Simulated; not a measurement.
NbN: single-point calculation

System: NbN (P6₃/mmc, 4 atoms in the cell).
Method: DFT PBEsol, scalar-relativistic, plane waves, PAW, no spin polarisation.

The structure derives from an entry of the Crystallography Open Database. Figures and captions count atoms from 1; the log counts them from 0 in places.

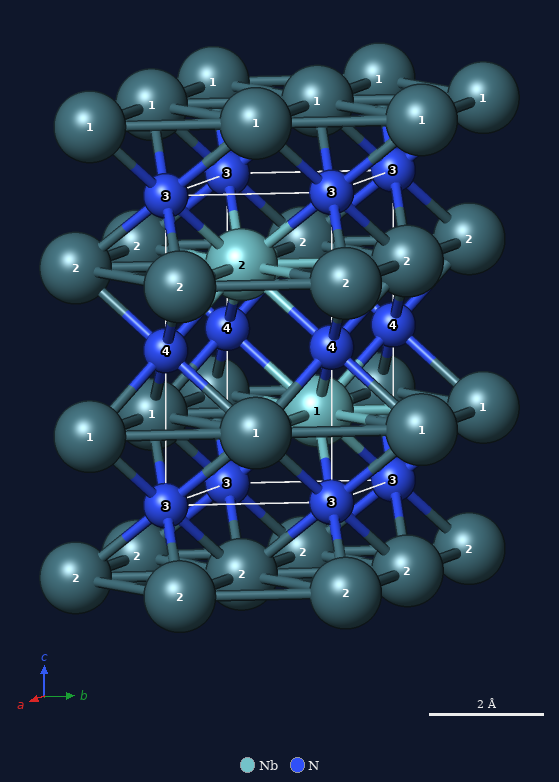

Fig. 1: The structure (ball-and-stick view of the cell of the calculation, seen slightly off an axis; neighbours outside the cell are drawn fainter; atoms are numbered from 1 in the order of the input). An atom can appear more than once, as a periodic image.

Input
```yaml
crystal:
  lattice:
    - [2.9670011375, 0.0, 0.0]
    - [-1.4835005688, 2.5694983581, 0.0]
    - [0.0, 0.0, 5.538]
  atoms:
    - { symbol: Nb, position: [0.3333333333, 0.6666666667, 0.25] }
    - { symbol: Nb, position: [0.6666666667, 0.3333333333, 0.75] }
    - { symbol: "N", position: [0.0, 0.0, 0.0] }
    - { symbol: "N", position: [0.0, 0.0, 0.5] }
basis:
  ecutwfc: 420
kpoints:
  mp_grid: { grid: [6, 6, 4] }
hamiltonian:
  xc: pbesol
scf:
  occupations: { method: gaussian, width: 0.1 }
output:
  forces: true
  stress: true
  eigenvalues: true
```

Machine: 2 threads of Intel Xeon (Sapphire Rapids), 32 GiB of memory available, shared host.

Command:
```bash
dft run input.yaml --threads 2 --pin off --max-ram 5120MiB --backend cpu --events-out ev --progress --plain --runs-dir out
```

Output
```
Engine: dft, x86_64-unknown-linux-gnu
Pseudopotentials: kind: paw
Pseudopotential: Nb, paw, valence charge 13, recommended cutoff 420 eV (normal), Nb.paw
Pseudopotential: N, paw, valence charge 5, recommended cutoff 420 eV (normal), N.paw
Functional definition: PBEsol
  exchange = pbesol_x
  correlation = pbesol_c
Crystal: 4 atoms, lattice volume = 42.220 Å³
Basis set: ecut = 420 eV, 823 PW (Γ), exchange–correlation on 40×40×80 points (8 copies of the dense FFT grid, shifted against one another)
Bands: 22, of which v1, the nominal top of the filled ones, is band 18 counted from 1 (17 counted from 0)
Symmetry: 24 space group operations
Space group: P63/mmc (ITA 194), of the structure as read, at distance tolerance 3.5e-5 Å
k-points: 21 of 144
Non-local potential: Nb, projectors of the file, l = 0: 3, l = 1: 2, l = 2: 2, l = 3: 1
Non-local potential: N, projectors of the file, l = 0: 2, l = 1: 2, l = 2: 1
PAW form: soft (Blöchl's): semilocal exchange-correlation on the pseudo side does not see the compensation charge
PAW frozen core: Nb, regenerated for the run's functional, and the local potential with it (the file was generated under x = pbe(κ = 0.804, μ = 0.2195149727645171), c = pbe(β = 0.06672455060314922))
PAW frozen core: N, regenerated for the run's functional, and the local potential with it (the file was generated under x = pbe(κ = 0.804, μ = 0.2195149727645171), c = pbe(β = 0.06672455060314922))
PAW one-centre angular grid: Nb, 590 points (default); XC on 64 Gauss nodes
PAW one-centre angular grid: N, 110 points (default); XC on 64 Gauss nodes
Initial density: superposition of atomic densities (neutral atoms: chi_scale 0, normalization atom), corrected by the library's trained network
Initial wavefunctions: pseudopotential atomic-orbital guess
Functional: x = pbesol(κ = 0.804, μ = 0.12345679012345678), c = pbesol(β = 0.046)
SCF iter   1: F=—  HF=-9753.117116 eV  |F-HF|=—  |Δ(HF+E_count)|=         —  Δρ=1.68e-2  dr2=1.03e-1  ethr=1.77e-3  ⟨swp⟩=5.1  Hψ=1991  notcnv=0
preconditioner: auto → Kerker (q_TF=auto, 2.657 Å⁻¹)  [metal: Δε(μ)=0.071 eV  Ē_g=9.044 eV  σ=0.100 eV  W_gap=0.36  n_scr=10 (ndim 8)  ℏωp=25.6 eV  f_vac=0.000  D(μ)=2.05/eV (n_scr^D=22)]
SCF iter   2: F=—  HF=-9753.096281 eV  |F-HF|=—  |Δ(HF+E_count)|=   2.08e-2  Δρ=6.53e-3  dr2=8.88e-3  ethr=2.86e-4  ⟨swp⟩=1.8  Hψ=711  notcnv=0  defer=1
SCF iter   3: F=—  HF=-9753.095318 eV  |F-HF|=—  |Δ(HF+E_count)|=   9.63e-4  Δρ=3.26e-3  dr2=2.75e-3  ethr=2.47e-5  ⟨swp⟩=1.0  Hψ=461  notcnv=0  defer=1
SCF iter   4: F=—  HF=-9753.094724 eV  |F-HF|=—  |Δ(HF+E_count)|=   5.94e-4  Δρ=3.91e-4  dr2=5.05e-5  ethr=7.63e-6  ⟨swp⟩=2.7  Hψ=727  notcnv=0  defer=1
SCF iter   5: F=—  HF=-9753.094731 eV  |F-HF|=—  |Δ(HF+E_count)|=   7.12e-6  Δρ=7.17e-5  dr2=1.66e-6  ethr=1.40e-7  ⟨swp⟩=2.0  Hψ=644  notcnv=0  defer=1
SCF iter   6: F=-9753.094731 eV  HF=-9753.094731 eV  |F-HF|=5.58e-8  |Δ(HF+E_count)|=   8.81e-8  Δρ=1.44e-5  dr2=8.31e-8  ethr=2.78e-10  ⟨swp⟩=3.4  Hψ=1999  notcnv=0
SCF 1 converged in 6 iterations: F = -9753.094731 eV  dr2 = 8.31e-8
  greatest PAW one-centre occupation: 0.998 electrons in one spin orbital (limit 2), on the Nb atom at site 1 (counted from 0), in its partial waves of l = 0
```

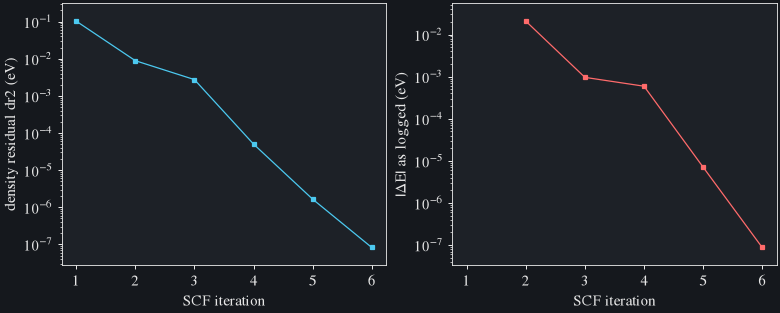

Fig. 2: Convergence of the self-consistent field: density residual dr2 and size of the energy change against the SCF iteration. The residual falls at every step.

```
SCF converged after 6 iterations
Free energy (F): -9753.094731 eV
Harris-Foulkes:  -9753.094731 eV  (|F-HF|=5.58e-8)
Internal energy: -9753.084673 eV  (E = F + TS)
E sigma→0 (E₀):  -9753.089702 eV
Entropy (-TS):   -0.010058 eV (-2.514 meV/atom)
Fermi energy:    20.124948 eV
--- Per-component energies (eV) ---
  E_band       = -21.773220
  E_kinetic    = 1055.981638
  E_local      = -1440.423329  (includes V_loc(G=0)·N_el)
  E_nonlocal   = 330.179198
  E_hartree    = 433.900958
  E_xc         = -471.264634
  E_vxc        = -581.462695  (∫ρ·V_xc dr)
  E_paw        = -6279.083175  (= ΣΔE_a)
  E_vpaw       = -253.849624  (= ΣTr[D̂ρ^β])
  E_aug_tail   = 0.000197  (compensation charges beyond the density's cutoff)
  E_ewald      = -3382.809140
  E_core_change = 0.433616  (= ΣΔE_core)
  E_smearing   = -0.010058  (= −TS)
  E_closure    = -0.000000  (closes the sum)
  Σ components = -9753.094731   (vs F -9753.094731, Δ=0.00e0)
--- Forces (eV/Å), atoms counted from 1 ---
  atom   1  Nb     0.00000000     0.00000000    -0.00000000
  atom   2  Nb    -0.00000000    -0.00000000     0.00000000
  atom   3  N      0.00000000    -0.00000000     0.00000000
  atom   4  N     -0.00000000     0.00000000     0.00000000
  max |Σ_I F_I| component: 1.85e-17 eV/Å
--- Stress (GPa, compression-positive) ---
       -2.403069       0.000000       0.000000
        0.000000      -2.403069       0.000000
        0.000000       0.000000      -6.050830
  P = ⅓ Tr σ = -3.6190 GPa (-36.190 kbar)
--- Band table (eV; the first three rows and the last of 21) ---
  k-point 0: bands = ["-35.7404", "-35.6582", "-12.5198", "-11.6765", "-11.2904", "-11.2904", "-11.2520", "-11.2520", "2.7852", "5.3537", "11.3215", "14.9573", "14.9573", "16.0694", "16.0694", "17.2585", "17.4271", "19.1044", "19.1044", "20.4748", "20.4748", "20.8342"]
  k-point 1: bands = ["-35.7284", "-35.6703", "-12.4040", "-11.8085", "-11.2848", "-11.2848", "-11.2576", "-11.2576", "3.1040", "4.8825", "11.9670", "15.0251", "15.0251", "15.4039", "15.7497", "15.7497", "18.9832", "19.7394", "19.7394", "20.7174", "20.7963", "20.7963"]
  k-point 2: bands = ["-35.6995", "-35.6995", "-12.1143", "-12.1143", "-11.2712", "-11.2712", "-11.2712", "-11.2712", "3.9265", "3.9265", "13.4976", "13.4976", "15.2840", "15.2840", "15.2840", "15.2840", "20.1497", "20.1497", "20.8389", "20.8389", "20.8389", "20.8389"]
  k-point 20: bands = ["-35.5290", "-35.5290", "-12.1158", "-12.1158", "-12.0980", "-12.0980", "-11.6925", "-11.6925", "4.6699", "4.6699", "12.2042", "12.2042", "14.0775", "14.0775", "15.2111", "15.2111", "19.5396", "19.5396", "21.9110", "21.9110", "23.6165", "23.6165"]
```

Summary

| quantity | value |
| --- | --- |
| outcome | converged |
| space group (tolerance 0.01 Å) | P6₃/mmc (194) |
| electrons treated | 36 |
| free energy | −9753.0947 eV |
| Fermi energy | 20.125 eV |
| gap on the k-point mesh | none (metallic) |
| pressure | −3.62 GPa |
| largest force (length of the vector) | under 0.001 eV/Å |
| wall time | 0.53 s (CPU time 0.89 s) |
| peak memory | 0.36 GiB |
